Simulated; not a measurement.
# The hydrogen interstitial H_i (bond centre, by O) in K2MoO4 (C2/m) at charge +1

How does the lattice of K2MoO4 (C2/m) respond to H_i (bond centre, by O) at charge +1, and which states lie at the filling edge? The model is a cell of 56 host atoms with 1 H put in.

Method: plane-wave PAW DFT, PBEsol; relaxation and single points of a defect supercell at fixed charge in a uniform background.

## 1. The starting structure

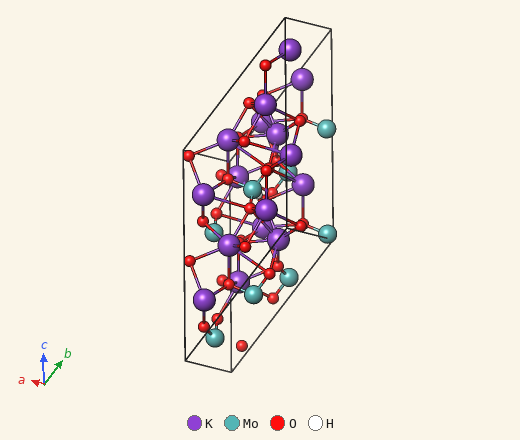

Start, viewed slightly off an axis; potassium purple, molybdenum teal, oxygen red, hydrogen white. Bonds to atoms that aren't drawn are left out. H lies hidden behind other atoms in this view.

The cell holds 57 atoms: 16 K, 8 Mo, 32 O and 1 H. Cell: a = 9.638 Å, b = 11.282 Å, c = 13.703 Å, α = 44.1°, β = 91.4°, γ = 81.4°. It derives from K2MoO4 (space group C2/m). Nearest the centre at fractional (0.436, 0.715, 0.445): H57 at 0.00 Å, Mo23 at 0.88 Å, O29 at 0.89 Å, O55 at 2.21 Å, O36 at 2.23 Å, O43 at 2.23 Å, K14 at 3.08 Å, K9 at 3.09 Å. The cell carries charge +1.

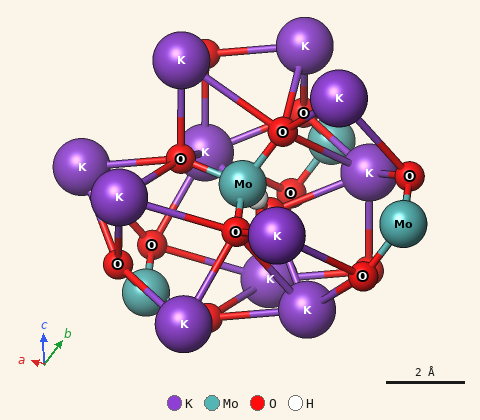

The atoms within 5 Å of the centre.

The host's dielectric constants go in as inputs: (2.71, 2.75, 2.72) for the electrons alone, principal values (5.40, 6.49, 13.84) with the ions, from a response run on this crystal (DFPT, PBEsol) at that run's own cell.

The cell's shortest repeat is 9.6 Å.

## 2. Geometry, PBEsol

Each atom starts 0.05 Å or so off its site in a random direction. Forces are taken at one point at (¼, ¼, ¼). The cell holds 1 electron fewer than the neutral one, with a uniform background that keeps it neutral on the whole.

Contents of qp1.relax/input.yaml:

```yaml
crystal:
  lattice:
    - [-3.24276049, 6.0559037, 6.76040207]
    - [9.04886798, 0.0, 6.73828767]
    - [12.29162847, 6.0559037, -0.0221144]
  atoms:
    - { symbol: K, position: [0.13761593, 0.62723073, 0.36238407] }
    - { symbol: K, position: [0.13761593, 0.62723073, 0.86238407] }
    - { symbol: K, position: [0.63761593, 0.12723073, 0.36238407] }
    - { symbol: K, position: [0.63761593, 0.12723073, 0.86238407] }
    - { symbol: K, position: [0.36238407, 0.87276927, 0.13761593] }
    - { symbol: K, position: [0.36238407, 0.87276927, 0.63761593] }
    - { symbol: K, position: [0.86238407, 0.37276927, 0.13761593] }
    - { symbol: K, position: [0.86238407, 0.37276927, 0.63761593] }
    - { symbol: K, position: [0.20372179, 0.04731594, 0.29627821] }
    - { symbol: K, position: [0.20372179, 0.04731594, 0.79627821] }
    - { symbol: K, position: [0.70372179, 0.54731594, 0.29627821] }
    - { symbol: K, position: [0.70372179, 0.54731594, 0.79627821] }
    - { symbol: K, position: [0.29627821, 0.45268406, 0.20372179] }
    - { symbol: K, position: [0.29627821, 0.45268406, 0.70372179] }
    - { symbol: K, position: [0.79627821, 0.95268406, 0.20372179] }
    - { symbol: K, position: [0.79627821, 0.95268406, 0.70372179] }
    - { symbol: Mo, position: [0.47504714, 0.29941831, 0.02495286] }
    - { symbol: Mo, position: [0.47504714, 0.29941831, 0.52495286] }
    - { symbol: Mo, position: [0.97504714, 0.79941831, 0.02495286] }
    - { symbol: Mo, position: [0.97504714, 0.79941831, 0.52495286] }
    - { symbol: Mo, position: [0.02495286, 0.20058169, 0.47504714] }
    - { symbol: Mo, position: [0.02495286, 0.20058169, 0.97504714] }
    - { symbol: Mo, position: [0.52495286, 0.70058169, 0.47504714] }
    - { symbol: Mo, position: [0.52495286, 0.70058169, 0.97504714] }
    - { symbol: O, position: [0.41436176, 0.51096924, 0.34694589] }
    - { symbol: O, position: [0.41436176, 0.51096924, 0.84694589] }
    - { symbol: O, position: [0.91436176, 0.01096924, 0.34694589] }
    - { symbol: O, position: [0.91436176, 0.01096924, 0.84694589] }
    - { symbol: O, position: [0.34694589, 0.72772311, 0.41436176] }
    - { symbol: O, position: [0.34694589, 0.72772311, 0.91436176] }
    - { symbol: O, position: [0.84694589, 0.22772311, 0.41436176] }
    - { symbol: O, position: [0.84694589, 0.22772311, 0.91436176] }
    - { symbol: O, position: [0.08563824, 0.98903076, 0.15305411] }
    - { symbol: O, position: [0.08563824, 0.98903076, 0.65305411] }
    - { symbol: O, position: [0.58563824, 0.48903076, 0.15305411] }
    - { symbol: O, position: [0.58563824, 0.48903076, 0.65305411] }
    - { symbol: O, position: [0.15305411, 0.77227689, 0.08563824] }
    - { symbol: O, position: [0.15305411, 0.77227689, 0.58563824] }
    - { symbol: O, position: [0.65305411, 0.27227689, 0.08563824] }
    - { symbol: O, position: [0.65305411, 0.27227689, 0.58563824] }
    - { symbol: O, position: [0.13656592, 0.22467252, 0.36343408] }
    - { symbol: O, position: [0.13656592, 0.22467252, 0.86343408] }
    - { symbol: O, position: [0.63656592, 0.72467252, 0.36343408] }
    - { symbol: O, position: [0.63656592, 0.72467252, 0.86343408] }
    - { symbol: O, position: [0.36343408, 0.27532748, 0.13656592] }
    - { symbol: O, position: [0.36343408, 0.27532748, 0.63656592] }
    - { symbol: O, position: [0.86343408, 0.77532748, 0.13656592] }
    - { symbol: O, position: [0.86343408, 0.77532748, 0.63656592] }
    - { symbol: O, position: [0.47534799, 0.14239928, 0.02465201] }
    - { symbol: O, position: [0.47534799, 0.14239928, 0.52465201] }
    - { symbol: O, position: [0.97534799, 0.64239928, 0.02465201] }
    - { symbol: O, position: [0.97534799, 0.64239928, 0.52465201] }
    - { symbol: O, position: [0.02465201, 0.35760072, 0.47534799] }
    - { symbol: O, position: [0.02465201, 0.35760072, 0.97534799] }
    - { symbol: O, position: [0.52465201, 0.85760072, 0.47534799] }
    - { symbol: O, position: [0.52465201, 0.85760072, 0.97534799] }
    - { symbol: H, position: [0.436133, 0.714567, 0.4445] }
  host:
    repeats: [1, 1, 1]
    atoms:
      - { symbol: K, position: [0.13761593, 0.62723073, 0.36238407] }
      - { symbol: K, position: [0.13761593, 0.62723073, 0.86238407] }
      # ... 54 more atoms of the perfect host
total_charge: 1
basis:
  ecutwfc: 420
  xc_grid: 2
hamiltonian:
  xc: pbesol
kpoints:
  mp_grid: { grid: [1, 1, 1], shift: [0.25, 0.25, 0.25] }
scf:
  occupations: { method: fixed }
  max_iter: 60
output:
  forces: true
  charged_corrections:
    epsilon: [2.71, 2.75, 2.72]
    static_epsilon: [[6.43, 0.0, -0.24], [0.0, 13.84, 0.0], [-0.24, 0.0, 5.46]]
    defect_position: [0.436133, 0.714567, 0.4445]
relax:
  f_tol: 0.02
  max_steps: 80
  random_displacement: { amplitude: 0.05, seed: 5692 }
checkpoint:
  write: "../qp1.relax.run"
  compress: false
  write_wavefunctions: true
  write_every: 100000
```

Started as:

```sh
dft run input.yaml --threads 4 --pin off --max-ram 7536MiB --backend cpu --events-out ev --progress --plain --runs-dir out
```

Numbers of over 12 decimals in the logs are rounded to 6 here.

Output:

```text
[... repeated set-up lines and file paths are left out, and long positions are rounded to six places ...]
Engine: dft, aarch64-unknown-linux-gnu
Pseudopotentials: kind: paw
Pseudopotential: K, paw, valence charge 9, recommended cutoff 420 eV (normal), K.paw
Pseudopotential: Mo, paw, valence charge 14, recommended cutoff 420 eV (normal), Mo.paw
Pseudopotential: O, paw, valence charge 6, recommended cutoff 420 eV (normal), O.paw
Pseudopotential: H, paw, valence charge 1, recommended cutoff 420 eV (normal), H.paw
Functional definition: PBEsol
  exchange = pbesol_x
  correlation = pbesol_c
Crystal: 57 atoms, lattice volume = 1005.578 Å³
Basis set: ecut = 420 eV, 19613 PW (Γ), exchange–correlation on 144×160×192 points (8 copies of the dense FFT grid, shifted against one another)
Bands: 281, of which v1, the nominal top of the filled ones, is band 224 counted from 1 (223 counted from 0)
Symmetry: 1 space group operations
k-points: 1
Non-local potential: K, projectors of the file, l = 0: 3, l = 1: 2, l = 2: 2
Non-local potential: Mo, projectors of the file, l = 0: 3, l = 1: 2, l = 2: 2, l = 3: 1
Non-local potential: O, projectors of the file, l = 0: 2, l = 1: 2, l = 2: 1
Non-local potential: H, projectors of the file, l = 0: 2, l = 1: 1
PAW form: soft (Blöchl's): semilocal exchange-correlation on the pseudo side does not see the compensation charge
PAW frozen core: K, regenerated for the run's functional, and the local potential with it (the file was generated under x = pbe(κ = 0.804, μ = 0.219515), c = pbe(β = 0.066725))
PAW frozen core: Mo, regenerated for the run's functional, and the local potential with it (the file was generated under x = pbe(κ = 0.804, μ = 0.219515), c = pbe(β = 0.066725))
PAW frozen core: O, regenerated for the run's functional, and the local potential with it (the file was generated under x = pbe(κ = 0.804, μ = 0.219515), c = pbe(β = 0.066725))
PAW one-centre angular grid: K, 110 points (default); XC on 64 Gauss nodes
PAW one-centre angular grid: Mo, 590 points (default); XC on 64 Gauss nodes
PAW one-centre angular grid: O, 110 points (default); XC on 64 Gauss nodes
PAW one-centre angular grid: H, 110 points (default); XC on 64 Gauss nodes
Initial density: superposition of atomic densities (neutral atoms scaled as one to the charged cell's electrons: chi_scale 0, normalization atom), corrected by the library's trained network
Initial wavefunctions: pseudopotential atomic-orbital guess
Functional: x = pbesol(κ = 0.804, μ = 0.123457), c = pbesol(β = 0.046)
SCF iter   1: F=—  HF=-82057.638450 eV  |F-HF|=—  |Δ(HF+E_count)|=         —  Δρ=3.89e-1  dr2=7.37e3  ethr=1.77e-3  ⟨swp⟩=17.0  Hψ=2702  notcnv=0  defer=53
preconditioner: auto → Resta (q_TF=auto, 2.384 Å⁻¹)  ε∞=3.8  [insulator: Δε(μ)=0.017 eV  Ē_g=12.889 eV  n_scr=232 (ndim 8)  ℏωp=21.7 eV  f_vac=0.151  ε∞_Penn≈3.8  vacuum switching on, ρ_ref=1.2e-2 e/Å³]
SCF iter   2: F=—  HF=-82388.284764 eV  |F-HF|=—  |Δ(HF+E_count)|=    3.31e2  Δρ=5.09e-1  dr2=9.44e3  ethr=1.77e-3  ⟨swp⟩=22.0  Hψ=4331  notcnv=0  defer=55
SCF iter   3: F=—  HF=-81524.909978 eV  |F-HF|=—  |Δ(HF+E_count)|=    8.63e2  Δρ=1.97e-1  dr2=4.60e2  ethr=1.77e-3  ⟨swp⟩=9.0  Hψ=1917  notcnv=0  defer=55
SCF iter   4: F=—  HF=-81437.087966 eV  |F-HF|=—  |Δ(HF+E_count)|=    8.78e1  Δρ=9.67e-2  dr2=1.02e2  ethr=1.77e-3  ⟨swp⟩=7.0  Hψ=640  notcnv=0  defer=55
SCF iter   5: F=—  HF=-81425.342155 eV  |F-HF|=—  |Δ(HF+E_count)|=    1.17e1  Δρ=8.66e-2  dr2=9.61e1  ethr=1.77e-3  ⟨swp⟩=6.0  Hψ=713  notcnv=0  defer=55
SCF iter   6: F=—  HF=-81414.226314 eV  |F-HF|=—  |Δ(HF+E_count)|=    1.11e1  Δρ=3.43e-2  dr2=1.37e1  ethr=1.77e-3  ⟨swp⟩=6.0  Hψ=706  notcnv=0  defer=54
SCF iter   7: F=—  HF=-81413.624335 eV  |F-HF|=—  |Δ(HF+E_count)|=   6.02e-1  Δρ=1.88e-2  dr2=5.45e0  ethr=1.77e-3  ⟨swp⟩=4.0  Hψ=484  notcnv=0  defer=54
SCF iter   8: F=—  HF=-81412.936681 eV  |F-HF|=—  |Δ(HF+E_count)|=   6.88e-1  Δρ=8.01e-3  dr2=1.07e0  ethr=1.22e-3  ⟨swp⟩=3.0  Hψ=481  notcnv=0  defer=54
SCF iter   9: F=—  HF=-81412.892686 eV  |F-HF|=—  |Δ(HF+E_count)|=   4.40e-2  Δρ=4.59e-3  dr2=3.63e-1  ethr=2.38e-4  ⟨swp⟩=3.0  Hψ=409  notcnv=0  defer=55
SCF iter  10: F=—  HF=-81412.860310 eV  |F-HF|=—  |Δ(HF+E_count)|=   3.24e-2  Δρ=1.71e-3  dr2=5.95e-2  ethr=8.11e-5  ⟨swp⟩=3.0  Hψ=407  notcnv=0  defer=55
SCF iter  11: F=—  HF=-81412.857599 eV  |F-HF|=—  |Δ(HF+E_count)|=   2.71e-3  Δρ=2.01e-3  dr2=5.18e-2  ethr=1.33e-5  ⟨swp⟩=4.0  Hψ=452  notcnv=0  defer=55
SCF iter  12: F=—  HF=-81412.850166 eV  |F-HF|=—  |Δ(HF+E_count)|=   7.43e-3  Δρ=5.07e-4  dr2=5.01e-3  ethr=1.16e-5  ⟨swp⟩=3.0  Hψ=409  notcnv=0  defer=55
SCF iter  13: F=—  HF=-81412.849662 eV  |F-HF|=—  |Δ(HF+E_count)|=   5.03e-4  Δρ=5.29e-4  dr2=3.46e-3  ethr=1.12e-6  ⟨swp⟩=2.0  Hψ=477  notcnv=0  defer=55
SCF iter  14: F=—  HF=-81412.849147 eV  |F-HF|=—  |Δ(HF+E_count)|=   5.15e-4  Δρ=2.35e-4  dr2=7.77e-4  ethr=7.73e-7  ⟨swp⟩=2.0  Hψ=407  notcnv=0  defer=55
SCF iter  15: F=—  HF=-81412.849045 eV  |F-HF|=—  |Δ(HF+E_count)|=   1.02e-4  Δρ=7.34e-5  dr2=6.17e-5  ethr=1.73e-7  ⟨swp⟩=2.0  Hψ=405  notcnv=0  defer=55
SCF iter  16: F=—  HF=-81412.849057 eV  |F-HF|=—  |Δ(HF+E_count)|=   1.21e-5  Δρ=6.06e-5  dr2=4.29e-5  ethr=1.38e-8  ⟨swp⟩=2.0  Hψ=406  notcnv=0  defer=55
SCF iter  17: F=-81412.849054 eV  HF=-81412.849055 eV  |F-HF|=1.09e-6  |Δ(HF+E_count)|=   1.92e-6  Δρ=2.35e-5  dr2=4.73e-6  ethr=2.23e-9  ⟨swp⟩=3.0  Hψ=1129  notcnv=0
SCF 1 converged in 17 iterations: F = -81412.849054 eV  dr2 = 4.73e-6
  greatest PAW one-centre occupation: 0.999 electrons in one spin orbital (limit 2), on the Mo atom at site 23 (counted from 0), in its partial waves of l = 0
relax step   1: F+E_penalty+E_count = -81412.84905421 eV  Δ(F+E_penalty+E_count) = +0.000e0 eV  max|allowed force component| = 9.847e1 eV/Å  Δτ_max = 0.0000 Å  (17 SCF iters, dr2 threshold 1.00e-5 eV, accepted)
[... the SCF cycles and remarks between the steps are left out from here to the last step ...]
relax step   2: F+E_penalty+E_count = -81432.47915049 eV  Δ(F+E_penalty+E_count) = -1.963e1 eV  max|allowed force component| = 1.548e1 eV/Å  Δτ_max = 0.1955 Å  (8 SCF iters, dr2 threshold 1.00e-4 eV, accepted)
relax step   3: F+E_penalty+E_count = -81436.16296967 eV  Δ(F+E_penalty+E_count) = -3.684e0 eV  max|allowed force component| = 8.349e0 eV/Å  Δτ_max = 0.1933 Å  (8 SCF iters, dr2 threshold 1.00e-4 eV, accepted)
relax step   4: F+E_penalty+E_count = -81437.65978029 eV  Δ(F+E_penalty+E_count) = -1.497e0 eV  max|allowed force component| = 3.133e0 eV/Å  Δτ_max = 0.1913 Å  (8 SCF iters, dr2 threshold 1.00e-4 eV, accepted)
[...]
relax step   8: F+E_penalty+E_count = -81440.62842225 eV  Δ(F+E_penalty+E_count) = -1.148e0 eV  max|allowed force component| = 4.415e0 eV/Å  Δτ_max = 0.1967 Å  (7 SCF iters, dr2 threshold 1.00e-4 eV, accepted)
relax step   9: F+E_penalty+E_count = -81441.69020927 eV  Δ(F+E_penalty+E_count) = -1.062e0 eV  max|allowed force component| = 3.144e0 eV/Å  Δτ_max = 0.1947 Å  (6 SCF iters, dr2 threshold 1.00e-4 eV, accepted)
relax step  10: F+E_penalty+E_count = -81442.37090192 eV  Δ(F+E_penalty+E_count) = -6.807e-1 eV  max|allowed force component| = 2.383e0 eV/Å  Δτ_max = 0.1947 Å  (7 SCF iters, dr2 threshold 1.00e-4 eV, accepted)
relax step  11: F+E_penalty+E_count = -81442.68839115 eV  Δ(F+E_penalty+E_count) = -3.175e-1 eV  max|allowed force component| = 7.501e-1 eV/Å  Δτ_max = 0.2000 Å  (8 SCF iters, dr2 threshold 1.00e-4 eV, accepted)
relax step  12: F+E_penalty+E_count = -81442.75134460 eV  Δ(F+E_penalty+E_count) = -6.295e-2 eV  max|allowed force component| = 1.324e0 eV/Å  Δτ_max = 0.1917 Å  (8 SCF iters, dr2 threshold 5.58e-5 eV, accepted)
relax step  13: F+E_penalty+E_count = -81442.81914418 eV  Δ(F+E_penalty+E_count) = -6.780e-2 eV  max|allowed force component| = 5.492e-1 eV/Å  Δτ_max = 0.0652 Å  (6 SCF iters, dr2 threshold 1.00e-4 eV, accepted)
relax step  14: F+E_penalty+E_count = -81442.83505089 eV  Δ(F+E_penalty+E_count) = -1.591e-2 eV  max|allowed force component| = 2.717e-1 eV/Å  Δτ_max = 0.0372 Å  (6 SCF iters, dr2 threshold 5.19e-5 eV, accepted)
relax step  15: F+E_penalty+E_count = -81442.84412212 eV  Δ(F+E_penalty+E_count) = -9.071e-3 eV  max|allowed force component| = 8.938e-2 eV/Å  Δτ_max = 0.0481 Å  (7 SCF iters, dr2 threshold 1.27e-5 eV, accepted)
relax step  16: F+E_penalty+E_count = -81442.83811172 eV  Δ(F+E_penalty+E_count) = +6.010e-3 eV  max|allowed force component| = 1.738e-1 eV/Å  Δτ_max = 0.0541 Å  (9 SCF iters, dr2 threshold 8.65e-7 eV, rejected (line search))
relax step  17: F+E_penalty+E_count = -81442.84808839 eV  Δ(F+E_penalty+E_count) = -3.966e-3 eV  max|allowed force component| = 3.977e-2 eV/Å  Δτ_max = 0.0271 Å  (11 SCF iters, accepted)
relax step  18: F+E_penalty+E_count = -81442.84829462 eV  Δ(F+E_penalty+E_count) = -2.062e-4 eV  max|allowed force component| = 6.314e-2 eV/Å  Δτ_max = 0.0515 Å  (10 SCF iters, accepted)
relax step  19: F+E_penalty+E_count = -81442.84986743 eV  Δ(F+E_penalty+E_count) = -1.573e-3 eV  max|allowed force component| = 3.031e-2 eV/Å  Δτ_max = 0.0206 Å  (8 SCF iters, dr2 threshold 7.89e-7 eV, accepted)
relax step  20: F+E_penalty+E_count = -81442.84998513 eV  Δ(F+E_penalty+E_count) = -1.177e-4 eV  max|allowed force component| = 5.635e-2 eV/Å  Δτ_max = 0.0068 Å  (8 SCF iters, accepted)
relax step  21: F+E_penalty+E_count = -81442.85018581 eV  Δ(F+E_penalty+E_count) = -2.007e-4 eV  max|allowed force component| = 1.623e-2 eV/Å  Δτ_max = 0.0046 Å  (6 SCF iters, dr2 threshold 7.32e-7 eV, accepted)
iter 1 solved again at ethr=2.30e-11 eV; its pass at ethr=3.10e-3 eV (dr2=1.03e-7 eV) is discarded
SCF iter   1: F=—  HF=-81442.850170 eV  |F-HF|=—  |Δ(HF+E_count)|=         —  Δρ=3.13e-6  dr2=1.03e-7  ethr=2.30e-11  ⟨swp⟩=1.0  Hψ=679  notcnv=0  defer=53
SCF iter   2: F=-81442.850186 eV  HF=-81442.850186 eV  |F-HF|=2.38e-8  |Δ(HF+E_count)|=   1.59e-5  Δρ=1.88e-6  dr2=4.59e-8  ethr=2.23e-11  ⟨swp⟩=3.0  Hψ=960  notcnv=0
SCF 22 converged in 2 iterations: F = -81442.850186 eV  dr2 = 4.59e-8
relax step  22: F+E_penalty+E_count = -81442.85018583 eV  Δ(F+E_penalty+E_count) = -2.190e-8 eV  max|allowed force component| = 1.617e-2 eV/Å  Δτ_max = 0.0000 Å  (2 SCF iters, accepted)
NSCF: frozen V_eff on 1 k-points
the band table was solved once a step of the walk had ended and its energy, with any forces and stress, was formed, with the checks that follow a solve (1188 applications of the Hamiltonian). They found nothing against the state; [...]
SCF converged after 2 iterations
Free energy (F): -81442.850186 eV
Harris-Foulkes:  -81442.850186 eV  (|F-HF|=2.38e-8)
Internal energy: -81442.850186 eV  (E = F + TS)
E sigma→0 (E₀):  -81442.850186 eV
Fermi energy:    3.518014 eV
--- Per-component energies (eV) ---
  E_band       = -4253.823579
  E_kinetic    = 13149.478908
  E_local      = -36440.384860  (includes V_loc(G=0)·N_el)
  E_nonlocal   = 2903.669074
  E_hartree    = 13154.051950
  E_xc         = -5913.867006
  E_vxc        = -7419.227581  (∫ρ·V_xc dr)
  E_paw        = -42198.904195  (= ΣΔE_a)
  E_vpaw       = -2755.539573  (= ΣTr[D̂ρ^β])
  E_aug_tail   = 0.077506  (compensation charges beyond the density's cutoff)
  E_ewald      = -26101.501334
  E_core_change = 4.529770  (= ΣΔE_core)
  E_smearing   = -0.000000  (= −TS)
  E_closure    = -0.000000  (closes the sum)
  E_deformation_potential = 13.101822  (in the stress; not in F)
  Σ components = -81442.850186   (vs F -81442.850186, Δ=0.00e0)
--- Forces (eV/Å), atoms counted from 1 ---
  atom   1  K      0.00002995    -0.00158123     0.00026135
  atom   2  K      0.00051010     0.00096587     0.00066141
  [... 2 atoms left out ...]
  atom   5  K      0.00043028    -0.00080128    -0.00085002
  [... 3 atoms left out ...]
  atom   9  K      0.00003474    -0.00205040     0.00015401
  [... 4 atoms left out ...]
  atom  14  K      0.00088499    -0.00008661    -0.00060826
  [... 8 atoms left out ...]
  atom  23  Mo    -0.00139218     0.00445338     0.00348320
  [... 1 atom left out ...]
  atom  25  O     -0.01216353     0.00307839    -0.00528668
  [... 3 atoms left out ...]
  atom  29  O      0.01616605    -0.00605500     0.00521709
  [... 6 atoms left out ...]
  atom  36  O      0.00157581     0.00119627    -0.00031330
  [... 6 atoms left out ...]
  atom  43  O      0.00029580    -0.00150438    -0.00028543
  [... 11 atoms left out ...]
  atom  55  O      0.00130115    -0.00029863    -0.00053732
  [... 1 atom left out ...]
  atom  57  H     -0.00397312     0.00110411    -0.00039796
  max |Σ_I F_I| component: 4.79e-5 eV/Å
--- Charged-cell corrections in eV (Makov–Payne, q = +1.000 e, ε = [[6.430, 0.000, -0.240], [0.000, 13.840, 0.000], [-0.240, 0.000, 5.460]]) ---
  F (periodic)     = -81442.850186  (uncorrected; the corrections below are reported, never added to it)
  E_corr1          = +0.250368  (monopole, q²α_M/2ε̄L, of the cell on which ε is isotropic)
  F Makov-Payne    = -81442.599818  (F + E_corr1; no measured alignment; for a localised charge, not one spread in a band: unchecked)
  no potential alignment in this run, which stands beside a crystal: run the host's input off dft write-host-input, and read the two finished runs by dft place-levels (neither reads a slab, a wire or a sheet, whose cell leaves a vacuum)
--- Band table (eV) ---
  k-point 0: bands = ["-57.2778", "-56.9620", "-56.5170", "-56.4929", [... 273 left out ...] "12.0070", "12.0574", "12.1138", "12.1559"]
--- Relaxed structure (22 steps of the walk, 21 accepted, 0 SCFs on fresh bases) ---
  F+E_penalty+E_count = -81442.85018583 eV   max|allowed force component| = 1.617e-2 eV/Å
  atoms:
    - { symbol: K, position: [0.102145, 0.644631, 0.347150] }
    - { symbol: K, position: [0.139916, 0.625075, 0.866029] }
    [... 2 atoms left out ...]
    - { symbol: K, position: [0.347180, 0.905744, 0.102976] }
    [... 3 atoms left out ...]
    - { symbol: K, position: [0.204505, 0.052420, 0.294156] }
    [... 4 atoms left out ...]
    - { symbol: K, position: [0.290032, 0.453540, 0.706346] }
    [... 8 atoms left out ...]
    - { symbol: Mo, position: [0.539241, 0.696274, 0.478575] }
    [... 1 atom left out ...]
    - { symbol: O, position: [0.401926, 0.528088, 0.364556] }
    [... 3 atoms left out ...]
    - { symbol: O, position: [0.366020, 0.707877, 0.405716] }
    [... 6 atoms left out ...]
    - { symbol: O, position: [0.592391, 0.493811, 0.658171] }
    [... 6 atoms left out ...]
    - { symbol: O, position: [0.668320, 0.707743, 0.386541] }
    [... 11 atoms left out ...]
    - { symbol: O, position: [0.515934, 0.864843, 0.464911] }
    [... 1 atom left out ...]
    - { symbol: H, position: [0.382043, 0.626000, 0.387664] }
```

It took 5.4 min on 4 threads of Arm Neoverse V1, shared host; peak memory 1.9 GiB.

(Continued in part 2 of 2.)

[Logs are printed without paths, hosts, clocks, repeated set-up lines and the standing remarks that a program may print on its own settings, such as how far it seeks lower states.]

[Hosts, paths, dates, database ids (printed as entryN), source tags and the programs' standing remarks are cut or masked in the printed files.]

[A defect's name tells the site on which it was built; relaxed atoms can leave that site.]

[For some hosts the program warned that the k-mesh of the response run may be too coarse for force constants and the static dielectric constant; such warnings are not shown here.]
